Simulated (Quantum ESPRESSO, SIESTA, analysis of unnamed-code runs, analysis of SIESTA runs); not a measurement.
# Where S_As puts its levels in AlAs (F-43m) (SIESTA), part 2 of 2

Question: at which Fermi levels does S_As in AlAs (F-43m) change its charge? Model: a cell of 54 host atoms with 1 As taken out and 1 S put in.

SIESTA 5.4.2; SIESTA numerical-orbital DFT, PBEsol, DZP basis, PseudoDojo 0.4.1 potentials converted to PSML; charged supercells in a uniform background, point-charge correction with alignment at far sites.

So far. Step 2 (Band edges): The gap at this level is 1.52 eV.

**3. Relaxing each charge state**

Level of this step: SIESTA numerical-orbital DFT, PBEsol, DZP basis, PseudoDojo 0.4.1 potentials converted to PSML; relaxation of all atoms of a defect supercell (SIESTA).

Each state starts from the atoms near the defect displaced at random, so that no symmetry of the ideal site is imposed. An odd electron count needs spin polarisation, and the total moment is held fixed to keep the state apart from its neighbours in spin. Charge 0 is shown in full.

Contents of defect.fdf:

```
SystemName                      Al27As26S
SystemLabel                     defect
NumberOfSpecies                 3
NumberOfAtoms                   54
%block ChemicalSpeciesLabel
  1   13 Al
  2   33 As
  3   16 S
%endblock ChemicalSpeciesLabel
LatticeConstant                 1.0 Ang
%block LatticeVectors
     0.007860000     8.549952000     8.549952000
     8.549952000     0.007860000     8.549952000
     8.549952000     8.549952000     0.007860000
%endblock LatticeVectors
AtomicCoordinatesFormat         Fractional
%block AtomicCoordinatesAndAtomicSpecies
     0.000022914     0.000022914     0.000022914  1
     0.083308958     0.083308958     0.083308958  2
     0.000022914     0.000022914     0.333356247  1
     0.083308958     0.083308958     0.416642292  2
     0.000022914     0.000022914     0.666689580  1
     0.083308958     0.083308958     0.749975625  2
     0.000022914     0.333356247     0.000022914  1
     0.083308958     0.416642292     0.083308958  2
     0.000022914     0.333356247     0.333356247  1
     0.083671319     0.417769767     0.411915477  2
     0.000022914     0.333356247     0.666689580  1
     0.085974206     0.418292054     0.750560253  2
     0.000022914     0.666689580     0.000022914  1
     0.083308958     0.749975625     0.083308958  2
     0.000022914     0.666689580     0.333356247  1
     0.085025212     0.746209647     0.414930278  2
     0.000022914     0.666689580     0.666689580  1
     0.083308958     0.749975625     0.749975625  2
     0.333356247     0.000022914     0.000022914  1
     0.416642292     0.083308958     0.083308958  2
     0.333356247     0.000022914     0.333356247  1
     0.411579970     0.084995713     0.418535426  2
     0.333356247     0.000022914     0.666689580  1
     0.412114052     0.083798901     0.750364753  2
     0.333356247     0.333356247     0.000022914  1
     0.421532791     0.413766254     0.082157571  2
     0.332129391     0.331121626     0.338385715  1
     0.417717051     0.417530016     0.411764784  3
     0.334593326     0.334138794     0.669552229  1
     0.417298461     0.414755951     0.746753823  2
     0.333356247     0.666689580     0.000022914  1
     0.419694927     0.752727236     0.080899216  2
     0.332162213     0.666971112     0.337830823  1
     0.419373710     0.753025948     0.413133560  2
     0.333356247     0.666689580     0.666689580  1
     0.416642292     0.749975625     0.749975625  2
     0.666689580     0.000022914     0.000022914  1
     0.749975625     0.083308958     0.083308958  2
     0.666689580     0.000022914     0.333356247  1
     0.745553009     0.086967423     0.417740479  2
     0.666689580     0.000022914     0.666689580  1
     0.749975625     0.083308958     0.749975625  2
     0.666689580     0.333356247     0.000022914  1
     0.747618689     0.421657928     0.081908999  2
     0.667720161     0.329153222     0.337233796  1
     0.747859331     0.418839726     0.413072814  2
     0.666689580     0.333356247     0.666689580  1
     0.749975625     0.416642292     0.749975625  2
     0.666689580     0.666689580     0.000022914  1
     0.749975625     0.749975625     0.083308958  2
     0.666689580     0.666689580     0.333356247  1
     0.749975625     0.749975625     0.416642292  2
     0.666689580     0.666689580     0.666689580  1
     0.749975625     0.749975625     0.749975625  2
%endblock AtomicCoordinatesAndAtomicSpecies
%block kgrid.MonkhorstPack
    2   0   0  0.50
    0   2   0  0.50
    0   0   2  0.50
%endblock kgrid.MonkhorstPack
XC.Functional                   GGA
XC.Authors                      PBEsol
PAO.BasisSize                   DZP
PAO.EnergyShift                 0.005 Ry
Mesh.Cutoff                     300 Ry
Spin                            polarized
%block DM.InitSpin
    27   0.200
    28   0.200
    29   0.200
    33   0.200
    45   0.200
%endblock DM.InitSpin
Spin.Fix                        true
Spin.Total                      1.0
OccupationFunction              FD
ElectronicTemperature           0.01 eV
MaxSCFIterations                150
SCF.MustConverge                true
SCF.Mixer.Method                Pulay
SCF.Mixer.Weight                0.1
SCF.Mixer.History               10
SCF.DM.Tolerance                3.0e-4
SCF.H.Tolerance                 3.0e-3 eV
WriteForces                     true
Charge.Mulliken                 end
SaveRho                         true
SaveElectrostaticPotential      true
Charge.Hirshfeld                end
Charge.Voronoi                  end
MD.TypeOfRun                    Broyden
MD.Steps                        90
MD.MaxForceTol                  0.04 eV/Ang
MD.MaxDispl                     0.15 Ang
WriteCoorStep                   true
AtomCoorFormatOut               Fractional
```

Run with:

```console
$ OMP_NUM_THREADS=1 siesta defect.fdf > defect.out
```

Log:

```text
Version         : 5.4.2

                           ***********************
                           *  WELCOME TO SIESTA  *
                           ***********************

[...]
reinit: Reading from file defect.fdf

reinit: -----------------------------------------------------------------------
reinit: System Name: Al27As26S
reinit: -----------------------------------------------------------------------
reinit: System Label: defect
reinit: -----------------------------------------------------------------------

[...]
initatom: Reading input for the pseudopotentials and atomic orbitals ----------
Species number:   1 Atomic number:   13 Label: Al
Species number:   2 Atomic number:   33 Label: As
Species number:   3 Atomic number:   16 Label: S

[... pseudopotential checks and orbital generation ...]

prinput: Basis input

PAO.BasisType split

%block ChemicalSpeciesLabel
    1   13 Al                      # Species index, atomic number, species label
    2   33 As                      # Species index, atomic number, species label
    3   16 S                       # Species index, atomic number, species label
%endblock ChemicalSpeciesLabel

%block PAO.Basis                 # Define Basis set
# WARNING: This information might be incomplete!
Al                    2                    # Species label, number of l-shells
 n=3   0   2                         # n, l, Nzeta
   6.641      4.635
   1.000      1.000
 n=3   1   2 P   1                   # n, l, Nzeta, Polarization, NzetaPol
   8.738      6.223
[...]
As                    4                    # Species label, number of l-shells
 n=4   0   2                         # n, l, Nzeta
[...]
n=4   1   2                         # n, l, Nzeta
[...]
n=3   2   1                         # n, l, Nzeta
   2.743
   1.000
 n=4   2   1                         # n, l, Nzeta
   6.885
   1.000
S                     2                    # Species label, number of l-shells
 n=3   0   2                         # n, l, Nzeta
[...]
n=3   1   2 P   1                   # n, l, Nzeta, Polarization, NzetaPol
[...]
%endblock PAO.Basis

prinput: ----------------------------------------------------------------------

coor:   Atomic-coordinates input format  =     Fractional

[...]
siesta: System type = bulk

initatomlists: Number of atoms, orbitals, and projectors:     54   832   972

[... echo of the settings ...]

siesta: k-grid: Number of k-points = 4
siesta: k-points from Monkhorst-Pack grid
siesta: k-cutoff (effective) =    12.080 Ang
siesta: k-point supercell and displacements
siesta: k-grid:     2     0     0      0.500
siesta: k-grid:     0     2     0      0.500
siesta: k-grid:     0     0     2      0.500

diag: Algorithm                                     = D&C
diag: Absolute tolerance                            =  0.100E-15
[...]
scf:    5   -76955.674582   -76955.674576   -76955.674577  0.000038 -3.512181 -5.230117  0.001166
     spin moment: {S} , |S| = {        0.0        0.0    1.00000 }     1.00000

SCF Convergence by DM+H criterion
[...]
SCF cycle converged after 5 iterations

[...]
siesta: E_KS(eV) =           -76955.6746

siesta: Atomic forces (eV/Ang):
     1   -0.000166   -0.005554   -0.000033
     2   -0.003638   -0.002896   -0.005435
     3    0.002656   -0.012962    0.005161
[...]
53   -0.002403   -0.000572    0.005530
    54   -0.000771    0.008261   -0.006811
   Tot   -0.006974    0.006584   -0.017611
   Max    0.039108
   Res    0.011553    sqrt( Sum f_i^2 / 3N )
   Max    0.039108    constrained

Stress tensor Voigt[x,y,z,yz,xz,xy] (kbar):        4.08        4.09        4.08        1.38        1.34        1.41
[...]
outcoor: Relaxed atomic coordinates (fractional):
   -0.00001236   -0.00010832    0.00002162   1       1  Al
    0.08268682    0.08346713    0.08360897   2       2  As
   -0.00017426   -0.00015448    0.33327381   1       3  Al
    0.08254520    0.08308239    0.41701821   2       4  As
   -0.00019082   -0.00006527    0.66697796   1       5  Al
    0.08255742    0.08389473    0.75012353   2       6  As
[...]
0.41694014    0.41709200    0.41605122   3      28  S
[...]
0.66771462    0.66758058    0.33221430   1      51  Al
    0.74974231    0.75038811    0.41690162   2      52  As
    0.66660326    0.66656839    0.66677502   1      53  Al
    0.74998030    0.75026120    0.74953664   2      54  As

[...]
siesta: Final energy (eV):
siesta:  Band Struct. =  -12519.022999
siesta:       Kinetic =   54588.324034
siesta:       Hartree =   26996.816803
[...]
siesta:         Exch. =  -16467.918091
siesta:         Corr. =   -1046.311708
[...]
siesta:   Exch.-corr. =  -17514.229798
siesta:  Ion-electron = -108920.434589
siesta:       Ion-ion =  -32106.151026
[...]
siesta:         Total =  -76955.674576
siesta:      Fermi_up =      -3.512181
siesta:      Fermi_dn =      -5.230117

siesta: Stress tensor (static) (eV/Ang**3):
siesta:     0.002546    0.000880    0.000836
siesta:     0.000880    0.002555    0.000864
siesta:     0.000836    0.000864    0.002548

siesta: Cell volume =       1248.307959 Ang**3

siesta: Pressure (static):
siesta:                Solid            Molecule  Units
siesta:          -0.00002777         -0.00003078  Ry/Bohr**3
siesta:          -0.00254988         -0.00282611  eV/Ang**3
siesta:          -4.08535226         -4.52792506  kBar

[...]
mulliken: Qtot =      239.000

[...]
mulliken: Qtot =      238.000

Mulliken Atomic Populations:
Atom #   charge [q] valence [e]      Sz [e]  Species
     1    -0.460365    3.460365    0.018886  Al
     2     0.471333   14.528667    0.004654  As
     3    -0.448846    3.448846    0.038693  Al
     4     0.472458   14.527542    0.004837  As
     5    -0.460823    3.460823    0.018069  Al
     6     0.467069   14.532931    0.002923  As
[...]
28     0.124632    5.875368    0.009806  S
[...]
51    -0.464510    3.464510    0.020503  Al
    52     0.466201   14.533799    0.003722  As
    53    -0.463018    3.463018    0.018592  Al
    54     0.465871   14.534129    0.003930  As
 Total    -0.000000                1.000000

[...]
Job completed
```

The steps and moves of this run count from the displaced start.

The steps of the relaxation:

| step | energy less that of the first step (eV) | largest force (eV/Å) |
| --- | --- | --- |
| 0 | 0.0000 | 0.8211 |
| 1 | -0.1432 | 0.5375 |
| 2 | -0.2641 | 0.1510 |
| 3 | -0.2702 | 0.1016 |
| 4 | -0.2752 | 0.0395 |

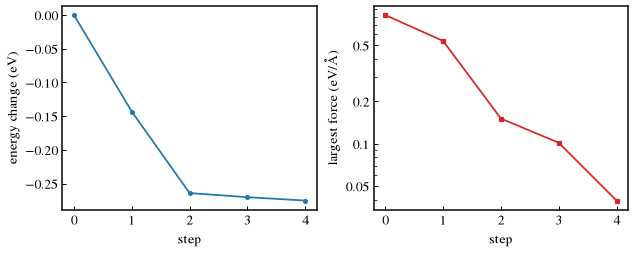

Energy and largest force along the relaxation.

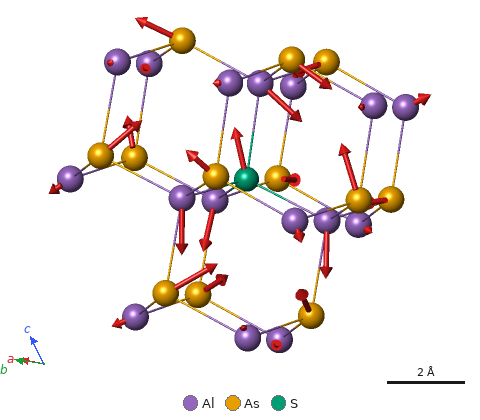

Displacements in the relaxation near the centre, exaggerated; the longest in the cell stands for 0.05 Å.

The atoms that moved most (Å):

| atom | dx | dy | dz | length |
| --- | --- | --- | --- | --- |
| As10 | 0.035 | 0.038 | -0.007 | 0.052 |
| As32 | -0.002 | 0.007 | -0.051 | 0.052 |
| Al27 | -0.026 | -0.038 | 0.021 | 0.050 |
| Al45 | -0.011 | -0.042 | 0.024 | 0.050 |
| Al29 | -0.032 | -0.032 | -0.019 | 0.049 |
| Al33 | -0.030 | -0.032 | 0.021 | 0.048 |
| As22 | -0.016 | 0.032 | 0.029 | 0.046 |
| As34 | 0.001 | 0.016 | -0.043 | 0.046 |

Neighbours of S28 at the end:

| atom | distance (Å) |
| --- | --- |
| Al45 | 2.470 |
| Al29 | 2.474 |
| Al33 | 2.478 |
| Al27 | 2.479 |
| As44 | 4.009 |
| As26 | 4.009 |
| As16 | 4.009 |
| As46 | 4.010 |
| As32 | 4.011 |
| As40 | 4.013 |
| As12 | 4.019 |
| As30 | 4.020 |
| As24 | 4.023 |
| As22 | 4.024 |
| As10 | 4.029 |
| As34 | 4.030 |

Energies on the run's own zero. States near gap, by row:

| spin | k | band | energy (eV) | filled by count |
| --- | --- | --- | --- | --- |
| up | 0 | 235 | -5.9 | 1 |
| up | 0 | 236 | -5.899 | 1 |
| up | 0 | 237 | -5.52 | 1 |
| up | 0 | 238 | -5.519 | 1 |
| up | 0 | 239 | -3.623 | 1 |
| up | 0 | 240 | -3.396 | 0 |
| up | 0 | 241 | -3.392 | 0 |
| up | 0 | 242 | -3.282 | 0 |
| up | 0 | 243 | -3.082 | 0 |
| up | 1 | 235 | -6.036 | 1 |
| up | 1 | 236 | -5.911 | 1 |
| up | 1 | 237 | -5.821 | 1 |
| up | 1 | 238 | -5.64 | 1 |
| up | 1 | 239 | -3.726 | 1 |
| up | 1 | 240 | -3.154 | 0 |
| up | 1 | 241 | -3.006 | 0 |
| up | 1 | 242 | -2.909 | 0 |
| up | 1 | 243 | -2.782 | 0 |
| down | 0 | 234 | -6.042 | 1 |
| down | 0 | 235 | -5.895 | 1 |
| down | 0 | 236 | -5.893 | 1 |
| down | 0 | 237 | -5.515 | 1 |
| down | 0 | 238 | -5.515 | 1 |
| down | 0 | 239 | -3.517 | 0 |
| down | 0 | 240 | -3.319 | 0 |
| down | 0 | 241 | -3.316 | 0 |
| down | 0 | 242 | -3.22 | 0 |
| down | 1 | 234 | -6.045 | 1 |
| down | 1 | 235 | -6.03 | 1 |
| down | 1 | 236 | -5.905 | 1 |
| down | 1 | 237 | -5.815 | 1 |
| down | 1 | 238 | -5.635 | 1 |
| down | 1 | 239 | -3.643 | 0 |
| down | 1 | 240 | -3.085 | 0 |
| down | 1 | 241 | -2.942 | 0 |
| down | 1 | 242 | -2.844 | 0 |

The states that were run, at 2×2×2 shifted by half a step, on 1 MPI rank of Intel Xeon Platinum 8259CL at 2.50GHz (Skylake/Cascade Lake), shared host:

| charge | moment (μB) | outcome | structures computed | largest displacement of a host atom from its site (Å) | lowest empty less highest filled level (eV) |
| --- | --- | --- | --- | --- | --- |
| −1 | 0 | converged | 5 | 0.02 | 0.19 |
| +1 | 0 | converged | 6 | 0.03 | 1.83 |
| 0 | 1 | converged | 5 | 0.02 | -0.02 |

At charge 0 filled and empty levels, counted over both spins and all k-points, touch or overlap: the last carrier shares a level or a band, or the held moment keeps an electron of one spin above an empty level of the other.

Against the host's sites the lattice moves most at charge +1 (0.03 Å); the smallest move among the states is 0.02 Å.

**4. Corrections and levels**

A charged cell interacts with its images and the background. The point-charge term, screened by the static dielectric constant, takes that out, and the potential far from the defect is aligned with the host's. Chemical potentials: Al (fcc), As (grey arsenic (A7)) and S (S12 rings, Pnnm; not the stable S8 form), run alike.

By state, in eV; the first energy still holds the atoms taken out or put in:

| charge | moment (μB) | energy over the host, electrons at the valence top | point-charge term | potential shift at far sites | its spread | correction |
| --- | --- | --- | --- | --- | --- | --- |
| −1 | 0 | 2584.51 | 0.153 | 0.084 | 0.022 | 0.069 |
| 0 | 1 | 2582.74 | 0.000 | - | - | 0.000 |
| +1 | 0 | 2580.99 | 0.153 | 0.009 | 0.015 | 0.163 |

Potentials at atomic sites for charge −1, some of the atoms; distances and the model charge refer to the site on which the defect was built:

| atom | distance from that site (Å) | potential less the host's (eV) | point-charge model (eV) |
| --- | --- | --- | --- |
| Al29 | 2.461 | -0.166 | 0.170 |
| As26 | 4.012 | -0.032 | 0.010 |
| As32 | 4.017 | -0.021 | 0.010 |
| As34 | 4.035 | -0.029 | 0.009 |
| Al17 | 4.723 | 0.037 | -0.023 |
| Al15 | 4.732 | 0.031 | -0.023 |
| As18 | 5.697 | 0.022 | -0.052 |
| Al9 | 6.202 | 0.025 | -0.043 |
| As2 | 6.969 | 0.032 | -0.052 |
| As52 | 6.971 | 0.007 | -0.052 |
| Al13 | 7.398 | 0.044 | -0.063 |

Over the charge states the far sites scatter by a standard deviation of up to 0.02 eV about the model once its mean shift is taken off, which is the uncertainty of the alignment.

Limit set by the element alone; other compounds of these elements are not counted. Chemical potentials from the elements' reference states: Al 0.00 eV, As -1.01 eV, S 0.00 eV. Formation energies (Al-rich), with the Fermi level at the valence top and at the conduction bottom (gap 1.52 eV):

| charge | at valence top (eV) | at conduction bottom (eV) | correction included (eV) |
| --- | --- | --- | --- |
| +1 | -2.20 | -0.69 | 0.16 |
| 0 | -0.62 | -0.62 | 0.00 |
| −1 | 1.22 | -0.30 | 0.07 |

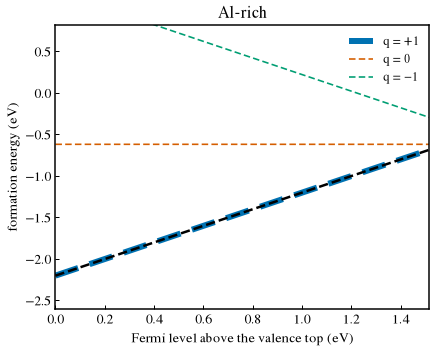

Formation energy against Fermi level; the thick line follows the lowest charge state.

Limit set by the element alone; other compounds of these elements are not counted. Chemical potentials from the elements' reference states: As 0.00 eV, Al -1.01 eV, S 0.00 eV. Formation energies (As-rich), with the Fermi level at the valence top and at the conduction bottom (gap 1.52 eV):

| charge | at valence top (eV) | at conduction bottom (eV) | correction included (eV) |
| --- | --- | --- | --- |
| +1 | -1.20 | 0.32 | 0.16 |
| 0 | 0.39 | 0.39 | 0.00 |
| −1 | 2.23 | 0.71 | 0.07 |

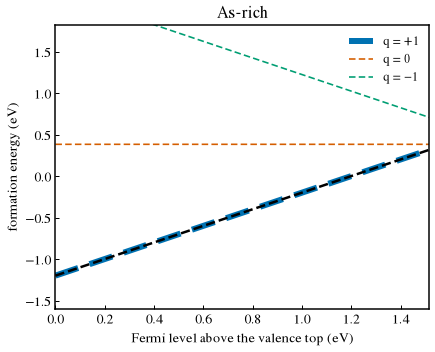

Formation energy against Fermi level; the thick line follows the lowest charge state.

So at this level: (+1/0) at 1.58 eV (1.75 without the correction) and (0/−1) at 1.84 eV (1.77 without the correction), in a gap of 1.52 eV. (+1/0) and (0/−1) lie outside the gap, so the charge beyond is not the lowest at any Fermi level in the gap, within the error of the correction.

Charge transition levels, in eV, zero at the valence-band top of the host:

|  | conduction bottom | valence top |
| --- | --- | --- |
| S_As | 1.52 | 0.00 |

|  | level | energy (eV) |
| --- | --- | --- |
| S_As | (+1/0) | 1.58 |
| S_As | (0/−1) | 1.84 |

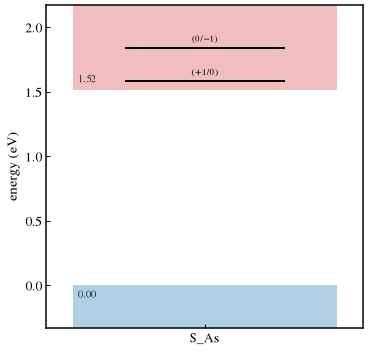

Charge transition levels. Shaded: valence and conduction bands.

**5. Results**

```
gap of the host (SIESTA, PBEsol)             : 1.52 eV
level (plus 1/0), SIESTA, PBEsol, DZP, 2×2×2 : 1.58 eV above the valence top, near a band edge before or after the correction
```

What this shows: At the level trusted most (SIESTA, PBEsol, DZP, 2×2×2) no transition falls inside the gap of 1.52 eV: charge +1 is lowest across it. Of the charges placed (−1, 0 and +1), +1 is the lowest from 0.02 eV above the valence top to 0.02 eV below the conduction bottom, a gap of 1.52 eV. (+1/0) and (0/−1) reach a band edge before or after the correction; the carrier may then sit in a band, where the point-charge correction doesn't apply and the value depends on how these k-points fill the band, which is not corrected here. Only the charges −1, 0 and +1 were placed; others may be stable too. Compounds of S with the host's elements are not counted; they lower the chemical potential of the dopant and raise these formation energies. Keep in mind: PBEsol makes the gap too small and tends to spread out bound carriers.

[Logs are printed without paths, hosts, clocks, repeated set-up lines and the standing remarks that a program may print on its own settings, such as how far it seeks lower states.]

[Hosts, paths, dates, database ids (printed as entryN), source tags and the programs' standing remarks are cut or masked in the printed files.]

[For some hosts the program warned that the k-mesh of the response run may be too coarse for force constants and the static dielectric constant; such warnings are not shown here.]

[Charge tables in the logs are Mulliken or Hirshfeld populations, whose sizes and signs can differ; where basis functions stand at a vacancy, SIESTA counts their charge against the missing atom's valence.]

[In relaxation paths of CP2K, step 0 can be the structure after the first move, since the trajectory file begins there, and the last row can be the final structure solved once more.]

[This study's Quantum ESPRESSO runs used version 7.5.]
